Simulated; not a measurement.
Run report: Al12HC, geometry relaxation (part 1 of 3)

- system: Al12HC (slab, 14 atoms in the cell)
- method: DFT LDA, scalar-relativistic, plane waves, PAW, PAW set soft_1, spin-polarised

The structure derives from an entry of the Crystallography Open Database. The input holds or restrains some coordinates. Forces given for the steps count only the free coordinates.

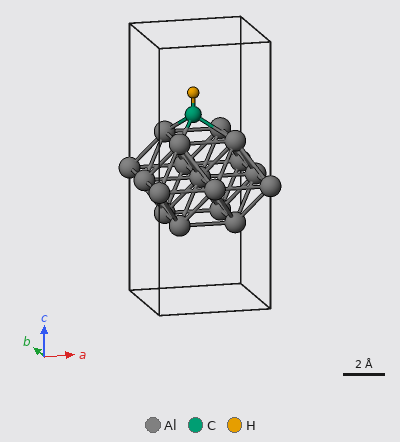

*The structure as given in the input (ball-and-stick view of the cell of the calculation, with the vacuum cut short, seen slightly off an axis). An atom can appear more than once, as a periodic image.*

### Key numbers

| quantity | value |
| --- | --- |
| outcome | converged under the restraints of the input |
| electrons treated | 41 |
| free energy | −6407.2580 eV |
| work function, top face | 4.37 eV |
| work function, bottom face | 4.48 eV |
| Fermi energy | −0.553 eV |
| gap on the k-point mesh | none (metallic) |
| net moment of the cell | 0.00 μB |
| integrated absolute moment | 0.00 μB |
| final volume | 657.27 Å³ |
| work function (upper face) | 4.37 eV |
| largest force (length of the vector) at the end, held atoms and coordinates included | 2.422 eV/Å |
| hardware | 1 thread of Arm Neoverse V2, 24 GiB of memory available, shared host |
| wall time | 2.7 min |
| peak memory | 0.82 GiB |

Warnings of the run: the PAW datasets were made with another functional; some starting moments were not kept; the exchange-correlation potential is rough where the density is thin.

### Input file
```yaml
crystal:
  lattice:
    - [5.634373102, 0.0, 0.0]
    - [0.0, 5.634373102, 0.0]
    - [0.0, 0.0, 20.7039189548]
  atoms:
    - { symbol: Al, position: [0.25, 0.25, 0.193200138] }
    - { symbol: Al, position: [0.25, 0.75, 0.193200138] }
    - { symbol: Al, position: [0.75, 0.25, 0.193200138] }
    - { symbol: Al, position: [0.75, 0.75, 0.193200138] }
    - { symbol: Al, position: [0.0, 0.0, 0.2922907177] }
    - { symbol: Al, position: [0.0, 0.5, 0.2922907177] }
    - { symbol: Al, position: [0.5, 0.0, 0.2922907177] }
    - { symbol: Al, position: [0.5, 0.5, 0.2922907177] }
    - { symbol: Al, position: [0.25, 0.25, 0.3914195652] }
    - { symbol: Al, position: [0.25, 0.75, 0.3914195652] }
    - { symbol: Al, position: [0.75, 0.25, 0.3914195652] }
    - { symbol: Al, position: [0.75, 0.75, 0.3914195652] }
    - { symbol: C, position: [0.4166666667, 0.4166666667, 0.4505241833], spin: 1.0 }
    - { symbol: H, position: [0.4166666667, 0.4166666667, 0.5036542212] }
basis:
  ecutwfc: 420
kpoints:
  mp_grid: { grid: [5, 5, 1] }
hamiltonian:
  xc: lda
  pseudopotentials: { kind: paw, paw: { folder: soft_1 } }
scf:
  occupations: { method: gaussian, width: 0.1 }
output:
  forces: true
  eigenvalues: true
  populations: true
  write_density: true
  write_potential: true
  elf: true
  volumetric_format: npy
magnetization:
  spin_polarized: true
relax:
  adjacent_minimum: "off"
  f_tol: 0.025
  max_steps: 16
  constraints:
    - { sites: [0, 1, 2, 3, 4, 5, 6, 7, 8, 9, 10, 11] }
    - { sites: [12, 13], fix: xy }
efield:
  axis: 3
  dipole_correction: true
  ramp_width: 0.04
```

Launched with:
```bash
dft run input.yaml --threads 1 --pin off --max-ram 3072MiB --backend cpu --events-out ev --progress --plain --runs-dir out
```

### What the program printed
```
Warning: [file] the record states the generating functional pbe (its physics header spells it `PBE`), which answers neither for hamiltonian.xc's functional nor for the lda family's — results may be inconsistent (PPs are generated against a specific XC)
Warning: [file] the record states the generating functional pbe (its physics header spells it `PBE`), which answers neither for hamiltonian.xc's functional nor for the lda family's — results may be inconsistent (PPs are generated against a specific XC)
Warning: [file] the record states the generating functional pbe (its physics header spells it `PBE`), which answers neither for hamiltonian.xc's functional nor for the lda family's — results may be inconsistent (PPs are generated against a specific XC)
Engine: dft, aarch64-unknown-linux-gnu
Pseudopotentials: kind: paw
Pseudopotential: Al, paw, valence charge 3, recommended cutoff 420 eV (normal), [file]
Pseudopotential: C, paw, valence charge 4, recommended cutoff 420 eV (normal), [file]
Pseudopotential: H, paw, valence charge 1, recommended cutoff 420 eV (normal), [file]
Functional definition: SPW92
  exchange = slater_x
  correlation = pw_c
Crystal: 14 atoms, lattice volume = 657.270 Å³
Basis set: ecut = 420 eV, 12865 PW (Γ)
Bands: 35, of which v1, the nominal top of the filled ones, is band 21 counted from 1 (20 counted from 0)
Symmetry: 2 space group operations
k-points: 9 of 25 (time reversal used)
Non-local potential: Al, projectors of the file, l = 0: 2, l = 1: 2, l = 2: 1
Non-local potential: C, projectors of the file, l = 0: 2, l = 1: 2, l = 2: 1
Non-local potential: H, projectors of the file, l = 0: 2, l = 1: 1
PAW form: soft (Blöchl's): semilocal exchange-correlation on the pseudo side does not see the compensation charge
PAW frozen core: Al, regenerated for the run's functional, and the local potential with it (the file was generated under x = pbe(κ = 0.804, μ = 0.2195149727645171), c = pbe(β = 0.06672455060314922))
PAW frozen core: C, regenerated for the run's functional, and the local potential with it (the file was generated under x = pbe(κ = 0.804, μ = 0.2195149727645171), c = pbe(β = 0.06672455060314922))
PAW one-centre angular grid: Al, 110 points (default); XC on 64 Gauss nodes
PAW one-centre angular grid: C, 110 points (default); XC on 64 Gauss nodes
PAW one-centre angular grid: H, 110 points (default); XC on 64 Gauss nodes
Initial density: superposition of atomic densities (neutral atoms: chi_scale 0, normalization atom)
Starting moments: Σ|m| = 1 μB on 1 of 14 sites
Initial wavefunctions: pseudopotential atomic-orbital guess
Functional: x = slater, c = lda
SCF iter   1: F=—  HF=-6412.071166 eV  |F-HF|=—  |Δ(HF+E_count)|=         —  Δρ=2.28e-2 (↑1.38e-2 ↓2.28e-2)  dr2=2.36e1  dr2_m=1.84e-1  M=0.126 μB ∫|m|=0.335 μB  β_m=0.30  ethr=3.10e-3  p=0.000 e·Å  D=3.47e-7 V/Å  ΔV_dip=-0.00 eV  dr2_dipole=1.92e0  V_vac-E_F(+/−)=6.74/6.74 eV  ⟨swp⟩=9.8  Hψ=4187  notcnv=0  defer=1
efield: sawtooth ramp at fractional position 0.8284 (placed from the atoms, in the widest stretch of the axis that holds none; the zero of the levels goes with the place), width 0.0400; the density the first Hamiltonian is built on has a dipole p = 0.000 e·Å; the dipole correction subtracts the counter field D = 3.47e-7 V/Å, which shifts the + side's vacuum level by -0.00 eV against the − side's; the planar-averaged density in the ramp window peaks in size at 4.8e-7 e/Å³
preconditioner: auto → LDOS  [metal: Δε(μ)=0.036 eV  Ē_g=6.909 eV  σ=0.100 eV  W_gap=0.20  n_scr=66 (ndim 8)  ℏωp=9.2 eV  f_vac=0.516  D(μ)=3.90/eV (n_scr^D=6)]
spin=Collinear: LDOS preconditioning applied to the charge; magnetization (m = ρ↑ − ρ↓) channel mixes plain (no charge-response kernel on spin).
SCF iter   2: F=—  HF=-6408.785397 eV  |F-HF|=—  |Δ(HF+E_count)|=    3.29e0  Δρ=1.31e-2 (↑7.62e-3 ↓1.31e-2)  dr2=7.30e0  dr2_m=8.54e-2  M=0.136 μB ∫|m|=0.286 μB  β_m=0.30  ethr=3.10e-3  p=-0.011 e·Å  D=-3.14e-3 V/Å  ΔV_dip=0.07 eV  dr2_dipole=4.23e-1  V_vac-E_F(+/−)=5.98/5.91 eV  ⟨swp⟩=2.4  Hψ=1302  notcnv=0  defer=114  κ⁻¹=1.0e0(r=1)
SCF iter   3: F=—  HF=-6407.304949 eV  |F-HF|=—  |Δ(HF+E_count)|=    1.48e0  Δρ=4.65e-3 (↑4.65e-3 ↓3.67e-3)  dr2=4.80e-1  dr2_m=4.42e-2  M=0.191 μB ∫|m|=0.276 μB  β_m=0.30  ethr=3.10e-3  p=-0.017 e·Å  D=-4.68e-3 V/Å  ΔV_dip=0.10 eV  dr2_dipole=7.59e-2  V_vac-E_F(+/−)=4.89/4.80 eV  ⟨swp⟩=3.1  Hψ=1153  notcnv=0  defer=114  κ⁻¹=5.1e-3(r=2)
SCF iter   4: F=—  HF=-6407.274662 eV  |F-HF|=—  |Δ(HF+E_count)|=   3.03e-2  Δρ=3.77e-3 (↑1.66e-3 ↓3.77e-3)  dr2=2.50e-1  dr2_m=2.78e-2  M=0.158 μB ∫|m|=0.230 μB  β_m=0.30  ethr=1.17e-3  p=0.014 e·Å  D=3.83e-3 V/Å  ΔV_dip=-0.08 eV  dr2_dipole=9.61e-3  V_vac-E_F(+/−)=4.73/4.80 eV  ⟨swp⟩=2.2  Hψ=1118  notcnv=0  defer=118  κ⁻¹=3.4e-3(r=3)
SCF iter   5: F=—  HF=-6407.234462 eV  |F-HF|=—  |Δ(HF+E_count)|=   4.02e-2  Δρ=1.77e-3 (↑1.77e-3 ↓1.77e-3)  dr2=8.09e-3  dr2_m=1.72e-2  M=0.145 μB ∫|m|=0.202 μB  β_m=0.30  ethr=6.10e-4  p=0.021 e·Å  D=5.65e-3 V/Å  ΔV_dip=-0.12 eV  dr2_dipole=3.69e-5  V_vac-E_F(+/−)=4.42/4.53 eV  ⟨swp⟩=2.2  Hψ=894  notcnv=0  defer=118  κ⁻¹=1.9e-4(r=4)
SCF iter   6: F=—  HF=-6407.242757 eV  |F-HF|=—  |Δ(HF+E_count)|=   8.30e-3  Δρ=1.43e-3 (↑1.31e-3 ↓1.43e-3)  dr2=1.55e-3  dr2_m=1.12e-2  M=0.124 μB ∫|m|=0.172 μB  β_m=0.30  ethr=1.97e-5  p=0.019 e·Å  D=5.20e-3 V/Å  ΔV_dip=-0.11 eV  dr2_dipole=4.04e-5  V_vac-E_F(+/−)=4.40/4.50 eV  ⟨swp⟩=2.1  Hψ=968  notcnv=0  defer=118  κ⁻¹=1.3e-5(r=5)
SCF iter   7: F=—  HF=-6407.247455 eV  |F-HF|=—  |Δ(HF+E_count)|=   4.70e-3  Δρ=1.17e-3 (↑1.17e-3 ↓1.06e-3)  dr2=6.17e-4  dr2_m=7.40e-3  M=0.106 μB ∫|m|=0.147 μB  β_m=0.30  ethr=3.78e-6  p=0.018 e·Å  D=5.00e-3 V/Å  ΔV_dip=-0.10 eV  dr2_dipole=3.26e-5  V_vac-E_F(+/−)=4.37/4.48 eV  ⟨swp⟩=2.2  Hψ=859  notcnv=0  defer=118  κ⁻¹=6.4e-6(r=6)
SCF iter   8: F=—  HF=-6407.250388 eV  |F-HF|=—  |Δ(HF+E_count)|=   2.93e-3  Δρ=9.16e-4 (↑9.00e-4 ↓9.16e-4)  dr2=3.02e-5  dr2_m=4.96e-3  M=0.091 μB ∫|m|=0.125 μB  β_m=0.56  ethr=1.51e-6  p=0.018 e·Å  D=4.86e-3 V/Å  ΔV_dip=-0.10 eV  dr2_dipole=1.13e-6  V_vac-E_F(+/−)=4.38/4.48 eV  ⟨swp⟩=2.0  Hψ=877  notcnv=0  defer=118
Mixer restart at iter 8: flushing history
spin-set hold released at iteration 8 (site moments contracting): the magnetisation degrees of freedom join the quasi-Newton model from the next iteration; the mixer history was flushed
SCF iter   9: F=—  HF=-6407.253698 eV  |F-HF|=—  |Δ(HF+E_count)|=   3.31e-3  Δρ=6.06e-4 (↑5.90e-4 ↓6.06e-4)  dr2=2.18e-5  dr2_m=2.15e-3  M=0.066 μB ∫|m|=0.090 μB  β_m=0.60  ethr=3.81e-8  p=0.018 e·Å  D=4.83e-3 V/Å  ΔV_dip=-0.10 eV  dr2_dipole=1.64e-6  V_vac-E_F(+/−)=4.38/4.48 eV  ⟨swp⟩=34.1  Hψ=9277  notcnv=0
density mixer auto → msr1: a metal under ldos (density of states about μ 0.82 of a free-electron gas's, 66 screened modes)
SCF iter  10: F=—  HF=-6407.256441 eV  |F-HF|=—  |Δ(HF+E_count)|=   2.74e-3  Δρ=8.34e-5 (↑7.85e-5 ↓8.34e-5)  dr2=2.45e-6  dr2_m=3.93e-5  M=0.012 μB ∫|m|=0.015 μB  β_m=0.80  ethr=3.81e-8  p=0.017 e·Å  D=4.76e-3 V/Å  ΔV_dip=-0.10 eV  dr2_dipole=2.69e-7  V_vac-E_F(+/−)=4.38/4.48 eV  ⟨swp⟩=18.9  Hψ=7066  notcnv=0
SCF iter  11: F=—  HF=-6407.256569 eV  |F-HF|=—  |Δ(HF+E_count)|=   1.28e-4  Δρ=1.16e-5 (↑1.16e-5 ↓1.11e-5)  dr2=9.61e-7  dr2_m=6.98e-7  M=0.002 μB ∫|m|=0.002 μB  β_m=0.90  ethr=5.96e-9  p=0.017 e·Å  D=4.72e-3 V/Å  ΔV_dip=-0.10 eV  dr2_dipole=7.53e-8  V_vac-E_F(+/−)=4.38/4.47 eV  ⟨swp⟩=17.3  Hψ=6500  notcnv=0
SCF iter  12: F=—  HF=-6407.256570 eV  |F-HF|=—  |Δ(HF+E_count)|=   1.05e-6  Δρ=4.64e-6 (↑2.96e-6 ↓4.64e-6)  dr2=1.21e-7  dr2_m=6.85e-8  M=0.001 μB ∫|m|=0.001 μB  β_m=0.94  ethr=2.34e-9  p=0.017 e·Å  D=4.72e-3 V/Å  ΔV_dip=-0.10 eV  dr2_dipole=1.90e-9  V_vac-E_F(+/−)=4.38/4.47 eV  ⟨swp⟩=11.2  Hψ=4539  notcnv=0
iter 13 did not close the SCF: its close was put off for the exchange–correlation potential of the local minority spin (scf_convergence_deferred on its scf_iter line)
SCF iter  13: F=-6407.256570 eV  HF=-6407.256570 eV  |F-HF|=3.75e-8  |Δ(HF+E_count)|=   2.13e-7  Δρ=1.63e-6 (↑1.63e-6 ↓1.51e-6)  dr2=7.36e-8  dr2_m=6.24e-9  M=0.000 μB ∫|m|=0.000 μB  β_m=0.87  ethr=2.95e-10  p=0.017 e·Å  D=4.72e-3 V/Å  ΔV_dip=-0.10 eV  dr2_dipole=5.31e-9  V_vac-E_F(+/−)=4.38/4.47 eV  ⟨swp⟩=11.5  Hψ=4293  notcnv=0
SCF iter  14: F=-6407.256570 eV  HF=-6407.256570 eV  |F-HF|=1.17e-10  |Δ(HF+E_count)|=   2.02e-8  Δρ=2.21e-7 (↑2.17e-7 ↓2.21e-7)  dr2=1.51e-9  dr2_m=1.71e-10  M=0.000 μB ∫|m|=0.000 μB  ethr=1.79e-10  p=0.017 e·Å  D=4.72e-3 V/Å  ΔV_dip=-0.10 eV  dr2_dipole=7.12e-11  V_vac-E_F(+/−)=4.38/4.47 eV  ⟨swp⟩=7.8  Hψ=3926  notcnv=0
WARN: the starting moments were not kept: the SCF closed with an absolute magnetisation of 4.8e-5 μB, where they sum to 1 μB in size (1 site). That is at most 0.1 of that sum. Measured as dr2_m measures the in/out step, that magnetisation stands 4.2e-11 eV from none, at or under the dr2_threshold of 1.6e-5 eV: it is no larger than a step whose dr2_m would equal this threshold. The system may hold no moment; this SCF shows only that its start led to no more than that. To try another start: raise the starting moments (crystal.atoms[].spin, magnetization.per_species, magnetization.initial_magnetization, or on a non-collinear deck that types none of these the spinor_matrix: blocks that start its atoms; where the total moment is fixed, keep their sum and leave initial_magnetization as it is; typed ones take the place of any that the run laid by itself, positive ones on a crystal's lanthanoids without a Hubbard term where scf.initial_density.shell_occupations: [] is typed) or, if the notice of its spin-set hold's release reads "site moments contracting" or "site moments show no strong build", lengthen the hold (scf.mixing.spin_hold: { on: { confirm: 4 } }). Each may lead to a state that holds a moment. A second SCF, from the converged charge density, with the starting moments and any scf.initial_density.shell_occupations laid on it anew, would have followed, and was not run: the deck does not ask for one (magnetization.retry_lost_moments is false, the default). To let it run, set magnetization.retry_lost_moments: true and run the deck again, where that key's refused combinations let it; where memory then withholds it, that run's warning says so.
SCF 1 converged in 14 iterations: F = -6407.256570 eV  dr2 = 1.51e-9
  greatest PAW one-centre occupation: 0.660 electrons in one spin orbital (limit 2), on the C atom at site 12 (counted from 0), in its partial waves of l = 0
relax step   1: F+E_penalty+E_count = -6407.25657047 eV  Δ(F+E_penalty+E_count) = +0.000e0 eV  max|allowed force component| = 1.517e-1 eV/Å  Δτ_max = 0.0000 Å  (14 SCF iters, dr2 threshold 1.56e-5 eV, accepted)
Initial density: handed on by an earlier stage of this run
Starting moments: Σ|m| = 1 μB on 1 of 14 sites; this step starts from the density that it was given
Initial wavefunctions: those handed on with the density
iter 1 solved again at ethr=3.83e-6 eV; its pass at ethr=3.10e-3 eV (dr2=1.57e-3 eV) is discarded
SCF iter   1: F=—  HF=-6407.257965 eV  |F-HF|=—  |Δ(HF+E_count)|=         —  Δρ=2.26e-4 (↑2.18e-4 ↓2.26e-4)  dr2=1.31e-3  dr2_m=3.96e-5  M=0.001 μB ∫|m|=0.003 μB  β_m=0.30  ethr=3.83e-6  p=0.017 e·Å  D=4.72e-3 V/Å  ΔV_dip=-0.10 eV  dr2_dipole=2.70e-5  V_vac-E_F(+/−)=4.38/4.48 eV  ⟨swp⟩=2.0  Hψ=1723  notcnv=0  defer=10
efield: sawtooth ramp at fractional position 0.8284 (handed on by an earlier solve), width 0.0400; the density the first Hamiltonian is built on has a dipole p = 0.017 e·Å; the dipole correction subtracts the counter field D = 4.72e-3 V/Å, which shifts the + side's vacuum level by -0.10 eV against the − side's; the planar-averaged density in the ramp window peaks in size at 1.3e-6 e/Å³
preconditioner: auto → LDOS  [metal: Δε(μ)=0.004 eV  Ē_g=6.647 eV  σ=0.100 eV  W_gap=0.02  n_scr=66 (ndim 8)  ℏωp=9.3 eV  f_vac=0.543  D(μ)=5.96/eV (n_scr^D=28)]
spin=Collinear: LDOS preconditioning applied to the charge; magnetization (m = ρ↑ − ρ↓) channel mixes plain (no charge-response kernel on spin).
SCF iter   2: F=—  HF=-6407.257817 eV  |F-HF|=—  |Δ(HF+E_count)|=   1.47e-4  Δρ=1.54e-4 (↑1.45e-4 ↓1.54e-4)  dr2=5.98e-4  dr2_m=2.15e-5  M=0.001 μB ∫|m|=0.002 μB  β_m=0.57  ethr=3.19e-6  p=0.018 e·Å  D=4.88e-3 V/Å  ΔV_dip=-0.10 eV  dr2_dipole=1.60e-5  V_vac-E_F(+/−)=4.38/4.48 eV  ⟨swp⟩=1.0  Hψ=508  notcnv=0  defer=10
density mixer auto → msr1: a metal under ldos (density of states about μ 0.82 of a free-electron gas's, 66 screened modes)
SCF iter   3: F=—  HF=-6407.257717 eV  |F-HF|=—  |Δ(HF+E_count)|=   1.01e-4  Δρ=2.84e-5 (↑2.39e-5 ↓2.84e-5)  dr2=3.01e-5  dr2_m=7.81e-7  M=0.000 μB ∫|m|=0.001 μB  β_m=0.64  ethr=1.46e-6  p=0.019 e·Å  D=5.11e-3 V/Å  ΔV_dip=-0.11 eV  dr2_dipole=5.76e-6  V_vac-E_F(+/−)=4.37/4.48 eV  ⟨swp⟩=2.0  Hψ=848  notcnv=0  defer=10
SCF iter   4: F=—  HF=-6407.257728 eV  |F-HF|=—  |Δ(HF+E_count)|=   1.13e-5  Δρ=1.31e-5 (↑1.11e-5 ↓1.31e-5)  dr2=8.33e-6  dr2_m=4.31e-8  M=0.000 μB ∫|m|=0.000 μB  β_m=0.74  ethr=7.35e-8  p=0.018 e·Å  D=5.05e-3 V/Å  ΔV_dip=-0.10 eV  dr2_dipole=1.16e-6  V_vac-E_F(+/−)=4.37/4.48 eV  ⟨swp⟩=2.1  Hψ=721  notcnv=0  defer=10
iter 5 did not close the SCF: its close was put off for a magnetic moment that had not settled (scf_convergence_deferred on its scf_iter line)
SCF iter   5: F=-6407.257730 eV  HF=-6407.257730 eV  |F-HF|=3.22e-8  |Δ(HF+E_count)|=   2.23e-6  Δρ=3.04e-6 (↑3.04e-6 ↓2.95e-6)  dr2=2.90e-7  dr2_m=1.05e-8  M=0.000 μB ∫|m|=0.000 μB  β_m=0.81  ethr=3.51e-9  p=0.018 e·Å  D=5.04e-3 V/Å  ΔV_dip=-0.10 eV  dr2_dipole=6.68e-8  V_vac-E_F(+/−)=4.37/4.48 eV  ⟨swp⟩=17.3  Hψ=5515  notcnv=0
iter 6 did not close the SCF: its close was put off for a magnetic moment that had not settled (scf_convergence_deferred on its scf_iter line)
SCF iter   6: F=-6407.257730 eV  HF=-6407.257730 eV  |F-HF|=2.34e-8  |Δ(HF+E_count)|=   2.63e-7  Δρ=5.67e-7 (↑4.36e-7 ↓5.67e-7)  dr2=9.68e-9  dr2_m=6.12e-10  M=0.000 μB ∫|m|=0.000 μB  β_m=0.83  ethr=7.06e-10  p=0.018 e·Å  D=5.03e-3 V/Å  ΔV_dip=-0.10 eV  dr2_dipole=6.91e-10  V_vac-E_F(+/−)=4.37/4.48 eV  ⟨swp⟩=9.9  Hψ=4165  notcnv=0
SCF iter   7: F=-6407.257730 eV  HF=-6407.257730 eV  |F-HF|=1.63e-9  |Δ(HF+E_count)|=   2.80e-8  Δρ=1.34e-7 (↑1.34e-7 ↓1.03e-7)  dr2=4.96e-10  dr2_m=2.55e-11  M=0.000 μB ∫|m|=0.000 μB  ethr=2.36e-11  p=0.018 e·Å  D=5.03e-3 V/Å  ΔV_dip=-0.10 eV  dr2_dipole=5.58e-11  V_vac-E_F(+/−)=4.37/4.48 eV  ⟨swp⟩=7.1  Hψ=3602  notcnv=0
the starting moments were not kept: the SCF closed with an absolute magnetisation of 6.0e-6 μB, where they sum to 1 μB in size (1 site). That is at most 0.1 of that sum. Measured as dr2_m measures the in/out step, that magnetisation stands 5.7e-12 eV from none, at or under the dr2_threshold of 1.4e-6 eV: it is no larger than a step whose dr2_m would equal this threshold.
SCF 2 converged in 7 iterations: F = -6407.257730 eV  dr2 = 4.96e-10
  greatest PAW one-centre occupation: 0.661 electrons in one spin orbital (limit 2), on the C atom at site 12 (counted from 0), in its partial waves of l = 0
relax step   2: F+E_penalty+E_count = -6407.25773042 eV  Δ(F+E_penalty+E_count) = -1.160e-3 eV  max|allowed force component| = 6.558e-2 eV/Å  Δτ_max = 0.0093 Å  (7 SCF iters, dr2 threshold 1.44e-6 eV, accepted)
```
